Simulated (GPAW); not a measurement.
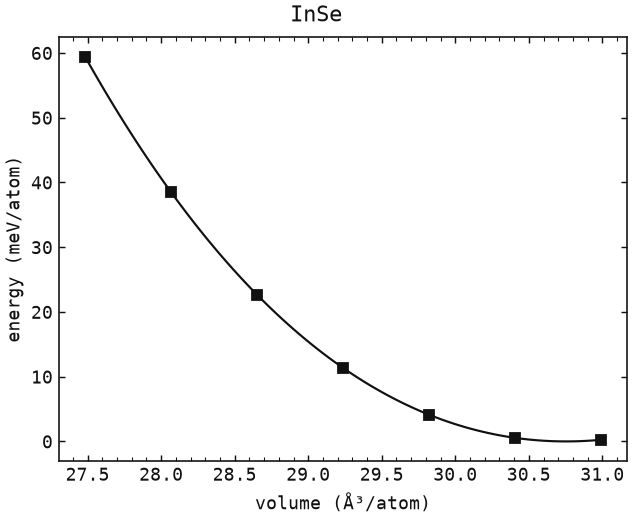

The picture above shows the energy against volume for InSe, space group R3m (No. 160).

The given structure:
```
CELL_PARAMETERS angstrom
2.00000 1.15470 8.44000
-2.00000 1.15470 8.44000
0.00000 -2.30940 8.44000
ATOMIC_POSITIONS crystal
In 0.88860 0.88860 0.88860
In 0.00000 0.00000 0.00000
Se 0.17190 0.17190 0.17190
Se 0.38350 0.38350 0.38350
```

Computed with GPAW 26.7.0: PAW DFT in plane waves, on a grid or in atomic orbitals, no spin polarisation; energies at scaled volumes of the given cell, shape and fractions fixed, counted from the fit's minimum, third-order Birch-Murnaghan fit. Level: PBE.

```csv
setting,value
k mesh,8×8×8
occupations,Fermi–Dirac
smearing width,0.05 eV
potentials,GPAW PAW data sets (gpaw data 1.2.1)
wave cutoff,600 eV
program settings,basis pw
```

From this curve and the settings, what does the calculation give for the pressure at the same points?

The pressure falls from 6.45 GPa at volume 27.48 Å³/atom to −0.36 GPa at 30.99 Å³/atom, and changes sign near 30.74 Å³/atom.

```
volume (Å³/atom)  pressure (GPa)
           27.48            6.45
           28.07            4.98
           28.65            3.66
           29.24            2.49
           29.82            1.43
           30.41            0.48
           30.99           -0.36
```

Caveats: shape and atomic fractions are frozen while scaling, which makes layered, chain and framework solids too stiff.

A run of the PBE equation of state behind this (4 atoms in its input) took 65 min of wall time on one thread of Arm Neoverse V1. The host was shared with other jobs, which can slow a run.
